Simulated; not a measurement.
**Run report: LiF, single-point calculation**

- system: LiF (Fm-3m, 2 atoms in the cell)
- method: DFT, PBE, plane waves, PAW, no spin polarisation

The structure derives from an entry of the Crystallography Open Database.

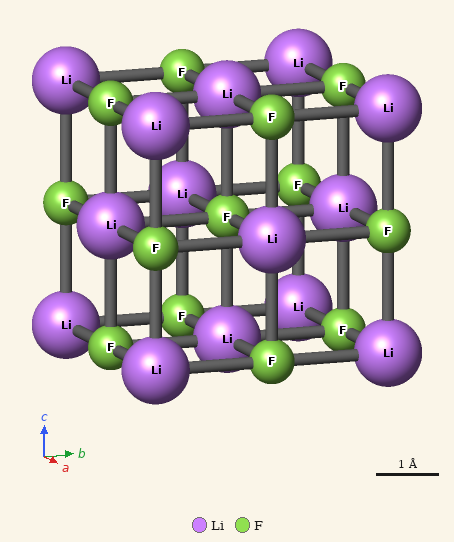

**Figure 1.** The structure (ball-and-stick view of the cell 4 times as large as that of the calculation, set on its symmetry axes, seen slightly off an axis). An atom can appear more than once, as a periodic image. Near neighbours in the periodic cell (some may lie outside the picture): Li has 6 F at 2.01 Å; F has 6 Li at 2.01 Å.

Input file
```yaml
crystal:
  lattice:
    - [0.0, 2.0140017468, 2.0140017468]
    - [2.0140017468, 0.0, 2.0140017468]
    - [2.0140017468, 2.0140017468, 0.0]
  atoms:
    - { symbol: Li, position: [0.0, 0.0, 0.0] }
    - { symbol: F, position: [0.5, 0.5, 0.5] }
basis:
  ecutwfc: 420
  ecutrho_ratio: 4
kpoints:
  mp_grid: { grid: [10, 10, 10] }
hamiltonian:
  xc: pbe
scf:
  occupations: { method: gaussian, width: 0.05 }
  algorithm: direct_min
  n_extra_bands: 16
output:
  forces: true
  stress: true
  write_density: true
  write_potential: true
  elf: true
  volumetric_format: npy
accuracy: high
```

Command:
```bash
dft run input.yaml --threads 4 --pin off --max-ram 8192MiB --backend cpu --events-out ev --progress --plain --runs-dir out
```

Output
```
scf.n_extra_bands = 16 over 5 filled bands (N_el = 10.0): the run solves 21 bands
Engine: dft, aarch64-unknown-linux-gnu
Pseudopotentials: kind: paw
Pseudopotential: Li, paw, valence charge 3, recommended cutoff 420 eV (normal), Li.paw
Pseudopotential: F, paw, valence charge 7, recommended cutoff 420 eV (normal), F.paw
Functional definition: PBE
  parameter kappa = 0.804
  parameter beta = 0.06672455060314922
  exchange = pbe_x(kappa = kappa, mu = beta*pi^2/3)
  correlation = pbe_c(beta = beta)
Crystal: 2 atoms, lattice volume = 16.338 Å³
Basis set: ecut = 420 eV, 331 PW (Γ), exchange–correlation on 48×48×48 points (8 copies of the dense FFT grid, shifted against one another)
Bands: 21, of which v1, the nominal top of the filled ones, is band 5 counted from 1 (4 counted from 0)
Symmetry: 48 space group operations
Space group: Fm-3m (ITA 225), of the structure as read, at distance tolerance 2.5e-5 Å
k-points: 47 of 1000
Non-local potential: Li, projectors of the file, l = 0: 3, l = 1: 2, l = 2: 1
Non-local potential: F, projectors of the file, l = 0: 2, l = 1: 2, l = 2: 1
PAW form: soft (Blöchl's): semilocal exchange-correlation on the pseudo side does not see the compensation charge
PAW one-centre angular grid: Li, 110 points (default); XC on 64 Gauss nodes
PAW one-centre angular grid: F, 110 points (default); XC on 64 Gauss nodes
Initial density: superposition of atomic densities (neutral atoms: chi_scale 0, normalization atom), corrected by the library's trained network
Initial wavefunctions: pseudopotential atomic-orbital guess
Functional: x = pbe(κ = 0.804, μ = 0.2195149727645171), c = pbe(β = 0.06672455060314922)
SCF iter   1: F=—  HF=-1016.167433 eV  |F-HF|=—  |Δ(HF+E_count)|=         —  Δρ=5.82e-4  dr2=1.81e-5  ethr=1.77e-3  ⟨swp⟩=5.1  Hψ=4387  notcnv=0
preconditioner: auto → none  [insulator: Δε(μ)=9.078 eV  Ē_g=40.894 eV  σ=0.050 eV  W_gap=1.00  n_scr=0 (ndim 8)  ℏωp=26.0 eV  f_vac=0.000  D(μ)=0.00/eV (n_scr^D=0)  ε∞_Penn≈1.4]
iter 2 solved again at ethr=3.81e-10 eV; its pass at ethr=1.81e-7 eV (dr2=3.81e-8 eV) is discarded
SCF iter   2: F=—  HF=-1016.167588 eV  |F-HF|=—  |Δ(HF+E_count)|=   1.55e-4  Δρ=3.00e-5  dr2=3.76e-8  ethr=3.81e-10  ⟨swp⟩=2.9  Hψ=2685  notcnv=0
iter 3 met the thresholds in force, and the SCF goes on for the forces or the stress (scf.convergence.dr2_threshold)
SCF iter   3: F=-1016.167588 eV  HF=-1016.167588 eV  |F-HF|=3.43e-10  |Δ(HF+E_count)|=   2.34e-7  Δρ=2.66e-6  dr2=3.87e-10  ethr=3.76e-10  ⟨swp⟩=3.0  Hψ=1371  notcnv=0
SCF iter   4: F=-1016.167588 eV  HF=-1016.167588 eV  |F-HF|=3.75e-12  |Δ(HF+E_count)|=  7.76e-11  Δρ=3.46e-7  dr2=4.37e-12  ethr=3.87e-12  ⟨swp⟩=2.6  Hψ=1256  notcnv=0
SCF 1 converged in 4 iterations: F = -1016.167588 eV  dr2 = 4.37e-12
  Residual-converged pass: ⟨swp⟩=4.0  Hψ=1607  notcnv=0  max |occ|·‖R‖ = 8.9e-9 eV (tolerance 1.0e-8 eV)  dr2=3.83e-12  dr2_onsite=1.21e-12  max |Δocc| = 0.0e0
  greatest PAW one-centre occupation: 1.000 electrons in one spin orbital (limit 2), on the Li atom at site 0 (counted from 0), in its partial waves of l = 0
SCF converged after 4 iterations
Stability not checked: this state was not tested for a lower state beside it, because a direct minimisation reached the state, and no test of it is asked (direct_minimisation; see scf.lower_state_search)
Free energy (F): -1016.167588 eV
Harris-Foulkes:  -1016.167588 eV  (|F-HF|=3.75e-12)
Internal energy: -1016.167588 eV  (E = F + TS)
E sigma→0 (E₀):  -1016.167588 eV
Fermi energy:    5.542754 eV
--- Per-component energies (eV) ---
  E_band       = -117.691651
  E_kinetic    = 230.618990
  E_local      = -640.969310  (includes V_loc(G=0)·N_el)
  E_nonlocal   = 40.380319
  E_hartree    = 224.576191
  E_xc         = -91.833897
  E_vxc        = -117.800844  (∫ρ·V_xc dr)
  E_paw        = -221.812895  (= ΣΔE_a)
  E_vpaw       = -79.075367  (= ΣTr[D̂ρ^β])
  E_aug_tail   = 0.002217  (compensation charges beyond the density's cutoff)
  E_ewald      = -557.129203
  E_smearing   = -0.000000  (= −TS)
  E_closure    = 0.000000  (closes the sum)
  Σ components = -1016.167588   (vs F -1016.167588, Δ=0.00e0)
--- Forces (eV/Å), atoms counted from 1 ---
  atom   1  Li     0.00000000    -0.00000000     0.00000000
  atom   2  F      0.00000000     0.00000000     0.00000000
  max |Σ_I F_I| component: 1.93e-29 eV/Å
--- Stress (GPa, compression-positive) ---
        2.121684      -0.000000       0.000000
        0.000000       2.121684      -0.000000
       -0.000000       0.000000       2.121684
  P = ⅓ Tr σ = 2.1217 GPa (21.217 kbar)
--- Band table (eV; the first three rows and the last of 47) ---
  k-point 0: bands = ["-39.8903", "-18.9694", "0.9981", "0.9981", "0.9981", "10.0871", "24.9530", "24.9530", "24.9530", "25.3438", "25.3438", "25.3438", "28.3093", "32.4760", "32.4760", "45.8882", "45.8882", "45.8882", "49.5083", "65.9729", "65.9729"]
  k-point 1: bands = ["-39.8847", "-18.9308", "0.7107", "0.9754", "0.9754", "10.3803", "22.2914", "23.7120", "23.7120", "26.3787", "26.3787", "26.4088", "31.0286", "33.3296", "33.3296", "44.6484", "46.0545", "46.0545", "49.7358", "62.2796", "62.2796"]
  k-point 2: bands = ["-39.8702", "-18.8273", "0.0215", "0.9171", "0.9171", "11.0347", "19.8263", "22.2241", "22.2241", "27.3850", "27.7263", "27.7263", "35.2256", "35.2256", "35.7807", "42.1211", "46.5430", "46.5430", "49.7267", "57.2012", "57.2012"]
  k-point 46: bands = ["-39.8161", "-18.2979", "-1.3720", "-0.7581", "0.1843", "15.9411", "16.2643", "18.4474", "20.3414", "26.2547", "30.8608", "34.9159", "38.9850", "42.8313", "43.4036", "43.6185", "46.7449", "50.2372", "51.5465", "53.8656", "55.2531"]
```

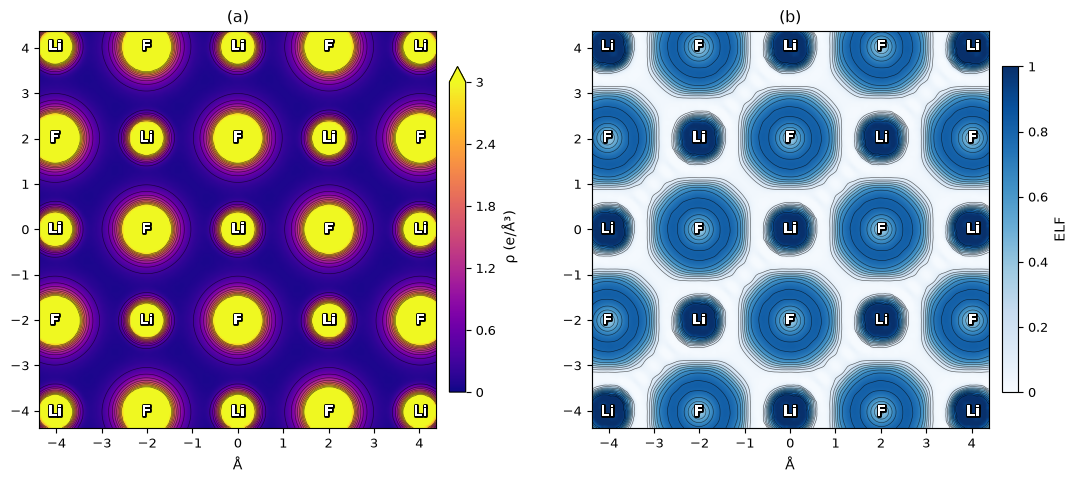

**Figure 2.** (a) valence charge density (pseudo); (b) electron localisation function on the (100) plane of the conventional cell. Li–F (2.01 Å): ρ at the midpoint is about 0.27 e/Å³; the ELF is about 0.40 at the midpoint. Away from the nuclei the density in this plane falls to 0.07 e/Å³ at its lowest. The strong features right at Li lie inside the PAW spheres (semicore, d or f shells) and say nothing about bonding. The fields are those of the smooth PAW valence density.

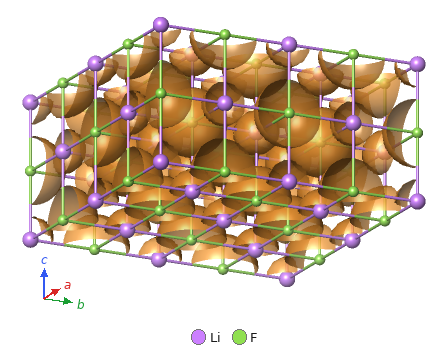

**Figure 3.** Isosurface of the valence electron density at 0.3 e/Å³ (orange), seen at an oblique angle. Sticks mark near contacts. The outline is the cell set on symmetry axes. At this value the density breaks into separate islands; it holds about 85 % of the electrons treated as valence (semicore included). It is pinched off along the Li–F (2.01 Å) contacts. On the grid the lowest density along these lines, outside the cores, is 0.2 e/Å³ (Li–F, 2.01 Å).

Summary

- outcome: converged
- space group (tolerance 0.01 Å): Fm-3m (225)
- electrons treated: 10
- free energy: −1016.1676 eV
- Fermi energy: 5.543 eV
- gap on the k-point mesh: 9.09 eV
- pressure: 2.12 GPa
- largest force (length of the vector): under 0.001 eV/Å
- hardware: 4 threads of Arm Neoverse V2, 24 GiB of memory available, shared host
- wall time: 0.51 s (CPU time 1.5 s)
- peak memory: 0.28 GiB

Settings chosen away from the usual ones: scf.algorithm = "direct_min", accuracy = "high", scf.n_extra_bands = 16.
